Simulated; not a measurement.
**GeH$_{4}$: geometry relaxation**

System: GeH$_{4}$.
Method: RKS PBE0-D4/def2-TZVP.

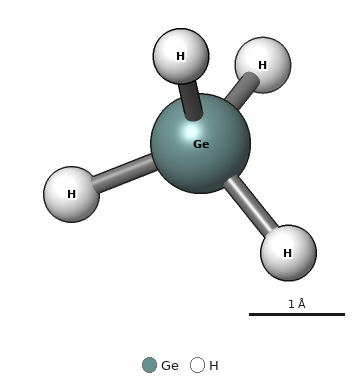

The input geometry (ball-and-stick view, seen at a tilt). Sticks mark near contacts.

### Summary

- outcome: converged
- total energy: −56575.7288 eV
- mean-field energy: −56575.6936 eV
- dispersion energy: −0.0353 eV
- SCF solution under orbital rotations: stable
- largest force (length of the vector) at the end: under 0.001 eV/Å
- dipole moment: 0.00 D
- hardware: 4 threads of Intel Xeon @ 3.00GHz, 15 GiB of memory available, shared host
- wall time: 1.7 s (CPU time 5.1 s)
- peak memory: 0.41 GiB

### Input
```yaml
crystal:
  periodic: [false, false, false]
  atoms:
    - {symbol: Ge, position_ang: [-0.124608, 0.130972, 1.263752]}
    - {symbol: H, position_ang: [1.362538, 0.139788, 0.889292]}
    - {symbol: H, position_ang: [-0.873892, 1.201998, 0.458917]}
    - {symbol: H, position_ang: [-0.253140, 0.476945, 2.759203]}
    - {symbol: H, position_ang: [-0.736529, -1.249862, 1.015128]}
basis:
  gaussian: {orbitals: def2-TZVP}
hamiltonian: {xc: pbe0, dispersion: d4}
relax: {f_tol: 0.005, max_steps: 200}
```

Run as:
```bash
dft run in.yaml --threads 4 --pin off --events-out ev --progress --plain --max-ram 9574MiB
```

### The program's output
```
Functional definition: PBE0
  name "PBE0"
  cite "Adamo & Barone, J. Chem. Phys. 110, 6158 (1999) doi:10.1063/1.478522"
  cite "Perdew, Burke & Ernzerhof, Phys. Rev. Lett. 77, 3865 (1996) doi:10.1103/PhysRevLett.77.3865"
  parent pbe
  parameter a = 0.25
  parameter kappa = 0.804
  parameter beta = 0.06672455060314922
  exchange = (1 - a)*pbe_x(kappa = kappa, mu = beta*pi^2/3) + a*exact_x
  correlation = pbe_c(beta = beta)
577 factors; their error is unknown
mean field evaluation 1: about -56575.1716 eV, gradient 1.6e1 eV
mean field evaluation 2: about -56575.3080 eV, gradient 1.4e1 eV
mean field evaluation 4: about -56575.4190 eV, gradient 3.0e-1 eV
mean field evaluation 8: about -56575.6909 eV, gradient 7.8e-4 eV
mean field -56575.69088900 eV, -2079.1182917902 hartree, gradient 1.6e-5 eV, S^2 0.000000; 0 other end points of the search recorded, 0 dependent functions left out
the calculation of the forces begins
reference -56575.69091379 eV, -2079.1182927010 hartree; 18, 18 occupied and 54, 54 virtual orbitals, 577 factors
relax step   1: F+E_penalty+E_count = -56575.72614474 eV  Δ(F+E_penalty+E_count) = +0.000e0 eV  max|allowed force component| = 2.171e-1 eV/Å  Δτ_max = 0.0000 Å  (20 SCF iters, accepted)
these checks for a lower state are left out or cut short: starts, cluster_reference, orbital_swaps, neighbouring_geometries, increment
577 factors; their error is unknown
mean field evaluation 16: about -56575.6933 eV, gradient 2.0e-5 eV
mean field -56575.69327344 eV, -2079.1183794167 hartree, gradient 4.1e-5 eV, S^2 0.000000; 0 other end points of the search recorded, 0 dependent functions left out
the calculation of the forces begins
reference -56575.69329825 eV, -2079.1183803284 hartree; 18, 18 occupied and 54, 54 virtual orbitals, 577 factors
relax step   2: F+E_penalty+E_count = -56575.72852870 eV  Δ(F+E_penalty+E_count) = -2.384e-3 eV  max|allowed force component| = 4.330e-2 eV/Å  Δτ_max = 0.0197 Å  (22 SCF iters, accepted)
these checks for a lower state are left out or cut short: starts, cluster_reference, orbital_swaps, neighbouring_geometries, increment
577 factors; their error is unknown
mean field -56575.69352113 eV, -2079.1183885192 hartree, gradient 4.1e-5 eV, S^2 0.000000; 0 other end points of the search recorded, 0 dependent functions left out
the calculation of the forces begins
reference -56575.69354593 eV, -2079.1183894306 hartree; 18, 18 occupied and 54, 54 virtual orbitals, 577 factors
relax step   3: F+E_penalty+E_count = -56575.72877652 eV  Δ(F+E_penalty+E_count) = -2.478e-4 eV  max|allowed force component| = 1.331e-2 eV/Å  Δτ_max = 0.0064 Å  (23 SCF iters, accepted)
these checks for a lower state are left out or cut short: starts, cluster_reference, orbital_swaps, neighbouring_geometries, increment
577 factors; their error is unknown
mean field -56575.69352853 eV, -2079.1183887911 hartree, gradient 2.2e-5 eV, S^2 0.000000; 0 other end points of the search recorded, 0 dependent functions left out
the calculation of the forces begins
reference -56575.69355333 eV, -2079.1183897025 hartree; 18, 18 occupied and 54, 54 virtual orbitals, 577 factors
relax step   4: F+E_penalty+E_count = -56575.72878389 eV  Δ(F+E_penalty+E_count) = -7.370e-6 eV  max|allowed force component| = 6.453e-5 eV/Å  Δτ_max = 0.0007 Å  (16 SCF iters, accepted)
577 factors; their error is unknown
mean field evaluation 32: about -56575.4210 eV, gradient 3.0e-1 eV
```

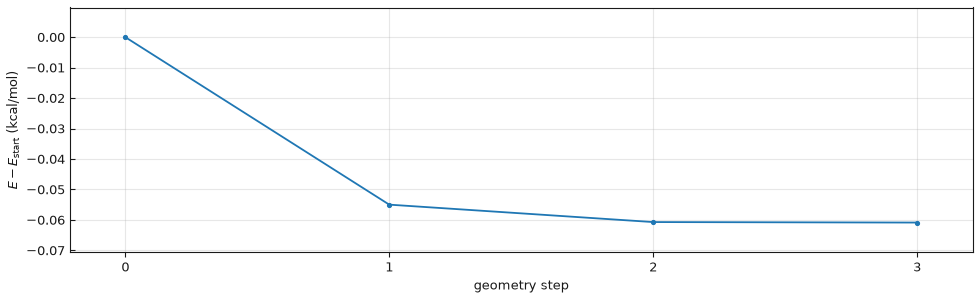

Progress of the relaxation, step by step (the first geometry is step 0 here and step 1 in the log).

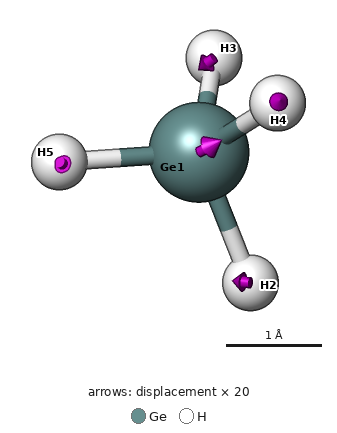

The starting structure with the displacements as pink arrows, magnified 20 times (ball-and-stick view, seen at a tilt). The two geometries are laid on each other by the best rigid fit. The largest move after the best rigid fit is that of Ge1, 0.016 Å. By element the largest moves are Ge 0.016 Å, H 0.012 Å. Over 3 geometry steps the energy falls by 0.06 kcal/mol. Largest force component: 0.22 eV/Å at the start, under 0.0001 eV/Å at the end. (Atoms are counted from 1 in the order of the input.)

```
mean field -56575.69352853 eV, -2079.1183887911 hartree, gradient 2.2e-5 eV, S^2 0.000000; 1 other end points of the search recorded, 0 dependent functions left out
the calculation of the forces begins
reference -56575.69355333 eV, -2079.1183897025 hartree; 18, 18 occupied and 54, 54 virtual orbitals, 577 factors
Total energy: -56575.72880869 eV, -2079.1196853132 hartree
Atom 0 at    -0.125124     0.139964     1.277253 Å, force    -0.000002    -0.000010    -0.000004 eV/Å
Atom 1 at     1.357177     0.134620     0.881041 Å, force    -0.000009    -0.000024    -0.000019 eV/Å
Atom 2 at    -0.871843     1.194654     0.450045 Å, force    -0.000010    -0.000009    -0.000030 eV/Å
Atom 3 at    -0.254551     0.474390     2.769108 Å, force    -0.000007     0.000001     0.000065 eV/Å
Atom 4 at    -0.731290    -1.243786     1.008845 Å, force     0.000029     0.000042    -0.000012 eV/Å
Dipole moment:     0.000002    -0.000004    -0.000005 e Å
```

### Trajectory as extended XYZ (Å, eV, eV/Å), 4 frames, from step=1 to step=4
```
5
Properties=species:S:1:pos:R:3:forces:R:3 step=1 energy=-56575.72615
Ge   -0.1246    0.1310    1.2638   -0.0058   0.1597   0.2171
H     1.3625    0.1398    0.8893   -0.0067  -0.0320  -0.0519
H    -0.8739    1.2020    0.4589    0.0119  -0.0455  -0.0466
H    -0.2531    0.4769    2.7592    0.0029  -0.0413  -0.0675
H    -0.7365   -1.2499    1.0151   -0.0023  -0.0410  -0.0512
5
Properties=species:S:1:pos:R:3:forces:R:3 step=2 energy=-56575.72853
Ge   -0.1253    0.1417    1.2803    0.0015   0.0082  -0.0008
H     1.3553    0.1330    0.8779    0.0074   0.0083   0.0150
H    -0.8711    1.1923    0.4463    0.0003   0.0067   0.0205
H    -0.2552    0.4736    2.7748    0.0046  -0.0012  -0.0433
H    -0.7292   -1.2408    1.0070   -0.0138  -0.0220   0.0085
5
Properties=species:S:1:pos:R:3:forces:R:3 step=3 energy=-56575.72878
Ge   -0.1251    0.1400    1.2774    0.0003  -0.0095  -0.0128
H     1.3573    0.1348    0.8812   -0.0018  -0.0006  -0.0001
H    -0.8718    1.1948    0.4503   -0.0007   0.0004  -0.0013
H    -0.2545    0.4744    2.7684   -0.0012   0.0026   0.0133
H    -0.7315   -1.2441    1.0090    0.0034   0.0070   0.0008
5
Properties=species:S:1:pos:R:3:forces:R:3 step=4 energy=-56575.72878
Ge   -0.1251    0.1400    1.2773    0.0000   0.0000   0.0000
H     1.3572    0.1346    0.8810    0.0000   0.0000   0.0000
H    -0.8718    1.1947    0.4500    0.0000   0.0000   0.0000
H    -0.2546    0.4744    2.7691    0.0000   0.0000   0.0001
H    -0.7313   -1.2438    1.0088    0.0000   0.0000   0.0000
```
